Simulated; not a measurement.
## Run report: ScTi₃N, geometry relaxation (part 1 of 2)

ScTi₃N (Pm-3m, 5 atoms in the cell), computed with DFT PBE, scalar-relativistic, plane waves, PAW, no spin polarisation.

The structure was made by swapping elements on the sites of another compound; it need not be a known phase. It belongs to a series of runs on one base structure; here: Al -> Sc on all its sites, cell and atoms relaxed. Figures and captions count atoms from 1; the log counts them from 0 in places.

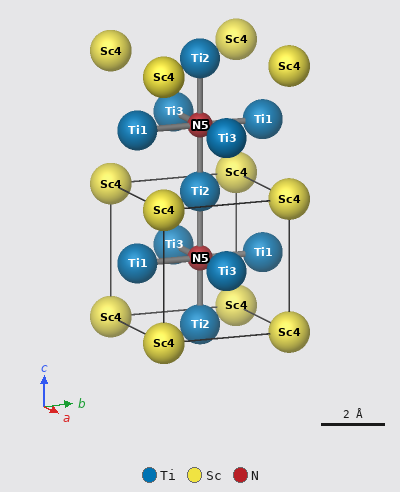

Fig. 1: The input geometry (ball-and-stick view of the cell of the calculation, repeated 1 × 1 × 2, seen slightly off an axis; atoms are numbered from 1 in the order of the input).

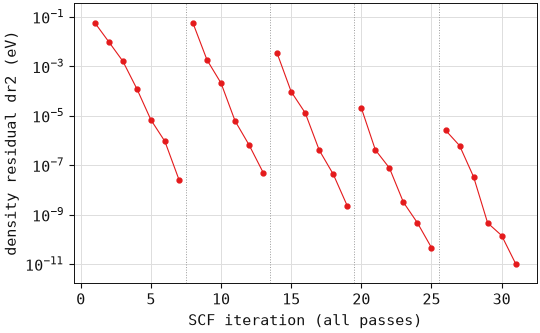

Fig. 2: Convergence of the self-consistent field: density residual dr2 against the SCF iteration. The dotted lines part the SCF passes of the relaxation: geometry steps, rejected trials and re-solves on a re-selected basis. The 5 passes take 6 to 7 iterations each, 31 in all.

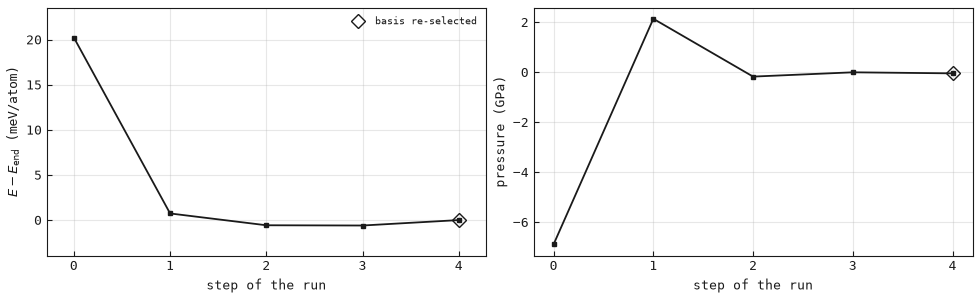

Fig. 3: Progress of the relaxation, step by step (the first geometry is step 0 here and step 1 in the log).

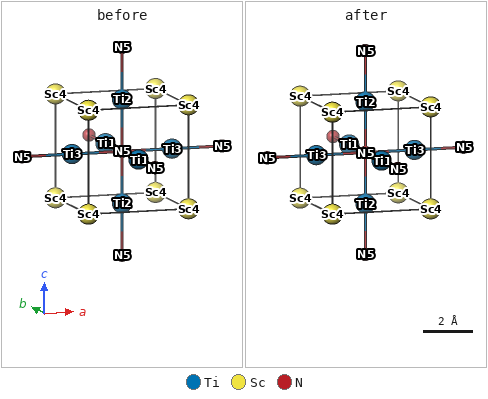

Fig. 4: Before (left) and after (right) the relaxation, at one scale (ball-and-stick view of the cell of the calculation, with bonded neighbours outside it, seen slightly off an axis). The atoms keep their places relative to the cell (all moves are under 0.005 Å). The drawn cell changes as follows: a = b = c 4.328 → 4.247 Å (−1.9 %); the volume changes by −5.5 %. Distances before and after: Ti1–N5 2.164 → 2.124 Å. The space group stays Pm-3m (No. 221). After 3 geometry steps the energy has fallen by 20.8 meV per atom. All forces vanish by symmetry, so only the cell relaxes. Pressure: −6.88 GPa at the start and −0.05 GPa at the end. A last SCF at the same geometry on a re-selected plane-wave basis shifts the energy by +0.6 meV per atom. (Atoms are counted from 1 in the order of the input.)

The input and output of the run follow.

### Input
```yaml
crystal:
  lattice:
    - [4.3284192975, 0.0, 0.0]
    - [0.0, 4.3284192975, 0.0]
    - [0.0, 0.0, 4.3284192975]
  atoms:
    - { symbol: Ti, position: [0.5, 0.0, 0.5] }
    - { symbol: Ti, position: [0.5, 0.5, 0.0] }
    - { symbol: Ti, position: [0.0, 0.5, 0.5] }
    - { symbol: Sc, position: [0.0, 0.0, 0.0] }
    - { symbol: "N", position: [0.5, 0.5, 0.5] }
basis:
  ecutwfc: 420
kpoints:
  mp_grid: { grid: [8, 8, 8] }
hamiltonian:
  xc: pbe
scf:
  occupations: { method: gaussian, width: 0.1 }
output:
  forces: true
  stress: true
  eigenvalues: true
relax:
  adjacent_minimum: "off"
  f_tol: 0.01
  max_steps: 60
  cell: { stress_tol: 0.1 }
```

Run as:
```bash
dft run input.yaml --threads 1 --pin off --max-ram 2560MiB --backend cpu --events-out ev --progress --plain --runs-dir out
```

### What the program printed
```
Engine: dft, x86_64-unknown-linux-gnu
Pseudopotentials: kind: paw
Pseudopotential: Ti, paw, valence charge 12, recommended cutoff 420 eV (normal), Ti.paw
Pseudopotential: Sc, paw, valence charge 11, recommended cutoff 420 eV (normal), Sc.paw
Pseudopotential: N, paw, valence charge 5, recommended cutoff 420 eV (normal), N.paw
Functional definition: PBE
  parameter kappa = 0.804
  parameter beta = 0.06672455060314922
  exchange = pbe_x(kappa = kappa, mu = beta*pi^2/3)
  correlation = pbe_c(beta = beta)
Crystal: 5 atoms, lattice volume = 81.094 Å³
Basis set: ecut = 420 eV, 1575 PW (Γ), exchange–correlation on 60×60×60 points (8 copies of the dense FFT grid, shifted against one another)
Bands: 32, of which v1, the nominal top of the filled ones, is band 26 counted from 1 (25 counted from 0)
Symmetry: 48 space group operations
Space group: Pm-3m (ITA 221), of the structure as read, at distance tolerance 4.3e-5 Å
k-points: 35 of 512
Non-local potential: Ti, projectors of the file, l = 0: 3, l = 1: 2, l = 2: 3, l = 3: 1
Non-local potential: Sc, projectors of the file, l = 0: 3, l = 1: 2, l = 2: 3, l = 3: 1
Non-local potential: N, projectors of the file, l = 0: 2, l = 1: 2, l = 2: 1
PAW form: soft (Blöchl's): semilocal exchange-correlation on the pseudo side does not see the compensation charge
PAW one-centre angular grid: Ti, 590 points (default); XC on 64 Gauss nodes
PAW one-centre angular grid: Sc, 590 points (default); XC on 64 Gauss nodes
PAW one-centre angular grid: N, 110 points (default); XC on 64 Gauss nodes
Initial density: superposition of atomic densities (neutral atoms: chi_scale 0, normalization atom), corrected by the library's trained network
Initial wavefunctions: pseudopotential atomic-orbital guess
Functional: x = pbe(κ = 0.804, μ = 0.2195149727645171), c = pbe(β = 0.06672455060314922)
SCF iter   1: F=—  HF=-10022.016553 eV  |F-HF|=—  |Δ(HF+E_count)|=         —  Δρ=9.09e-3  dr2=5.74e-2  ethr=1.77e-3  ⟨swp⟩=4.2  Hψ=4319  notcnv=0
preconditioner: auto → Kerker (q_TF=auto, 2.534 Å⁻¹)  [metal: Δε(μ)=0.038 eV  Ē_g=4.561 eV  σ=0.100 eV  W_gap=0.21  n_scr=26 (ndim 8)  ℏωp=18.4 eV  f_vac=0.000  D(μ)=5.82/eV (n_scr^D=80)]
SCF iter   2: F=—  HF=-10022.011164 eV  |F-HF|=—  |Δ(HF+E_count)|=   5.39e-3  Δρ=4.58e-3  dr2=9.68e-3  ethr=1.10e-4  ⟨swp⟩=1.2  Hψ=1410  notcnv=0
SCF iter   3: F=—  HF=-10022.011460 eV  |F-HF|=—  |Δ(HF+E_count)|=   2.96e-4  Δρ=1.54e-3  dr2=1.60e-3  ethr=1.86e-5  ⟨swp⟩=2.0  Hψ=1286  notcnv=0  defer=1
SCF iter   4: F=—  HF=-10022.011464 eV  |F-HF|=—  |Δ(HF+E_count)|=   3.94e-6  Δρ=4.06e-4  dr2=1.22e-4  ethr=3.08e-6  ⟨swp⟩=2.0  Hψ=1445  notcnv=0  defer=1
SCF iter   5: F=—  HF=-10022.011461 eV  |F-HF|=—  |Δ(HF+E_count)|=   2.90e-6  Δρ=1.15e-4  dr2=6.79e-6  ethr=2.35e-7  ⟨swp⟩=2.0  Hψ=1341  notcnv=0  defer=1
SCF iter   6: F=—  HF=-10022.011114 eV  |F-HF|=—  |Δ(HF+E_count)|=   3.48e-4  Δρ=2.98e-5  dr2=9.07e-7  ethr=1.31e-8  ⟨swp⟩=2.0  Hψ=1846  notcnv=0
SCF iter   7: F=-10022.011114 eV  HF=-10022.011114 eV  |F-HF|=9.05e-9  |Δ(HF+E_count)|=   3.85e-8  Δρ=7.64e-6  dr2=2.60e-8  ethr=1.92e-10  ⟨swp⟩=6.3  Hψ=4039  notcnv=0
SCF 1 converged in 7 iterations: F = -10022.011114 eV  dr2 = 2.60e-8
  greatest PAW one-centre occupation: 0.999 electrons in one spin orbital (limit 2), on the Ti atom at site 2 (counted from 0), in its partial waves of l = 0
relax step   1: F+E_penalty+E_count = -10022.01111372 eV  Δ(F+E_penalty+E_count) = +0.000e0 eV  max|allowed force component| = 3.426e-29 eV/Å  Δτ_max = 0.0000 Å  P = -6.884 GPa  Ω = 81.094 Å³  (7 SCF iters, dr2 threshold 1.00e-7 eV, accepted)
Crystal: 5 atoms, lattice volume = 75.464 Å³
Basis set: ecut = 420 eV, 1419 PW (Γ), exchange–correlation on 60×60×60 points (8 copies of the dense FFT grid, shifted against one another)
Initial density: handed on by an earlier stage of this run
Initial wavefunctions: those handed on with the density
iter 1 solved again at ethr=1.06e-4 eV; its pass at ethr=3.10e-3 eV (dr2=5.51e-2 eV) is discarded
SCF iter   1: F=—  HF=-10022.117999 eV  |F-HF|=—  |Δ(HF+E_count)|=         —  Δρ=7.33e-3  dr2=5.54e-2  ethr=1.06e-4  ⟨swp⟩=1.0  Hψ=6482  notcnv=0
preconditioner: auto → Kerker (q_TF=auto, 2.564 Å⁻¹)  [metal: Δε(μ)=0.047 eV  Ē_g=4.798 eV  σ=0.100 eV  W_gap=0.25  n_scr=18 (ndim 8)  ℏωp=19.1 eV  f_vac=0.000  D(μ)=4.87/eV (n_scr^D=56)]
SCF iter   2: F=—  HF=-10022.108889 eV  |F-HF|=—  |Δ(HF+E_count)|=   9.11e-3  Δρ=1.30e-3  dr2=1.79e-3  ethr=1.06e-4  ⟨swp⟩=2.0  Hψ=1556  notcnv=0
SCF iter   3: F=—  HF=-10022.108874 eV  |F-HF|=—  |Δ(HF+E_count)|=   1.58e-5  Δρ=6.06e-4  dr2=2.07e-4  ethr=3.44e-6  ⟨swp⟩=2.0  Hψ=1428  notcnv=0
SCF iter   4: F=—  HF=-10022.108573 eV  |F-HF|=—  |Δ(HF+E_count)|=   3.00e-4  Δρ=1.07e-4  dr2=6.12e-6  ethr=3.98e-7  ⟨swp⟩=2.4  Hψ=1656  notcnv=0
SCF iter   5: F=—  HF=-10022.108573 eV  |F-HF|=—  |Δ(HF+E_count)|=   7.97e-8  Δρ=2.80e-5  dr2=6.51e-7  ethr=1.18e-8  ⟨swp⟩=2.3  Hψ=1609  notcnv=0
SCF iter   6: F=-10022.108573 eV  HF=-10022.108573 eV  |F-HF|=2.86e-8  |Δ(HF+E_count)|=   1.14e-8  Δρ=7.79e-6  dr2=5.03e-8  ethr=9.62e-10  ⟨swp⟩=6.0  Hψ=4140  notcnv=0
SCF 2 converged in 6 iterations: F = -10022.108573 eV  dr2 = 5.03e-8
relax step   2: F+E_penalty+E_count = -10022.10857330 eV  Δ(F+E_penalty+E_count) = -9.746e-2 eV  max|allowed force component| = 5.969e-30 eV/Å  Δτ_max = 0.0000 Å  P = +2.138 GPa  Ω = 75.464 Å³  energy of the carried Pulay correction = +4.609e-3 eV  (6 SCF iters, dr2 threshold 5.00e-7 eV, accepted)
Crystal: 5 atoms, lattice volume = 76.726 Å³
Basis set: ecut = 420 eV, 1503 PW (Γ), exchange–correlation on 60×60×60 points (8 copies of the dense FFT grid, shifted against one another)
iter 1 solved again at ethr=6.22e-6 eV; its pass at ethr=3.10e-3 eV (dr2=3.23e-3 eV) is discarded
SCF iter   1: F=—  HF=-10022.116025 eV  |F-HF|=—  |Δ(HF+E_count)|=         —  Δρ=1.79e-3  dr2=3.31e-3  ethr=6.22e-6  ⟨swp⟩=1.0  Hψ=5920  notcnv=0
preconditioner: auto → Kerker (q_TF=auto, 2.557 Å⁻¹)  [metal: Δε(μ)=0.051 eV  Ē_g=4.679 eV  σ=0.100 eV  W_gap=0.28  n_scr=18 (ndim 8)  ℏωp=19.0 eV  f_vac=0.000  D(μ)=5.11/eV (n_scr^D=56)]
SCF iter   2: F=—  HF=-10022.115481 eV  |F-HF|=—  |Δ(HF+E_count)|=   5.44e-4  Δρ=3.07e-4  dr2=9.31e-5  ethr=6.22e-6  ⟨swp⟩=2.0  Hψ=1465  notcnv=0
SCF iter   3: F=—  HF=-10022.115115 eV  |F-HF|=—  |Δ(HF+E_count)|=   3.66e-4  Δρ=1.50e-4  dr2=1.29e-5  ethr=1.79e-7  ⟨swp⟩=2.0  Hψ=1432  notcnv=0
iter 4 did not close the SCF: its close was put off for the readings that it lacked (scf_convergence_deferred on its scf_iter line)
SCF iter   4: F=-10022.115118 eV  HF=-10022.115118 eV  |F-HF|=9.62e-8  |Δ(HF+E_count)|=   2.88e-6  Δρ=2.81e-5  dr2=4.01e-7  ethr=2.48e-8  ⟨swp⟩=2.1  Hψ=1462  notcnv=0
iter 5 did not close the SCF: its close was put off for the readings that it lacked (scf_convergence_deferred on its scf_iter line)
SCF iter   5: F=-10022.115118 eV  HF=-10022.115118 eV  |F-HF|=2.21e-8  |Δ(HF+E_count)|=   2.69e-9  Δρ=6.94e-6  dr2=4.26e-8  ethr=7.72e-10  ⟨swp⟩=2.0  Hψ=1446  notcnv=0
SCF iter   6: F=-10022.115118 eV  HF=-10022.115118 eV  |F-HF|=1.23e-9  |Δ(HF+E_count)|=   1.37e-9  Δρ=1.60e-6  dr2=2.23e-9  ethr=8.18e-11  ⟨swp⟩=2.1  Hψ=2779  notcnv=0
SCF 3 converged in 6 iterations: F = -10022.115118 eV  dr2 = 2.23e-9
  greatest PAW one-centre occupation: 0.999 electrons in one spin orbital (limit 2), on the Ti atom at site 1 (counted from 0), in its partial waves of l = 0
relax step   3: F+E_penalty+E_count = -10022.11511819 eV  Δ(F+E_penalty+E_count) = -6.545e-3 eV  max|allowed force component| = 7.573e-30 eV/Å  Δτ_max = 0.0000 Å  P = -0.175 GPa  Ω = 76.726 Å³  energy of the carried Pulay correction = +3.547e-3 eV  (6 SCF iters, dr2 threshold 5.00e-7 eV, accepted)
Crystal: 5 atoms, lattice volume = 76.629 Å³
iter 1 solved again at ethr=3.71e-8 eV; its pass at ethr=3.10e-3 eV (dr2=1.93e-5 eV) is discarded
```

The PBE cell relaxation behind this (5 atoms in its input) took 15 s of wall time on one thread of Intel Xeon 6975P-C (Granite Rapids), with a peak memory of 0.44 GiB. The host was shared, so the time is rough. The program was a development build.
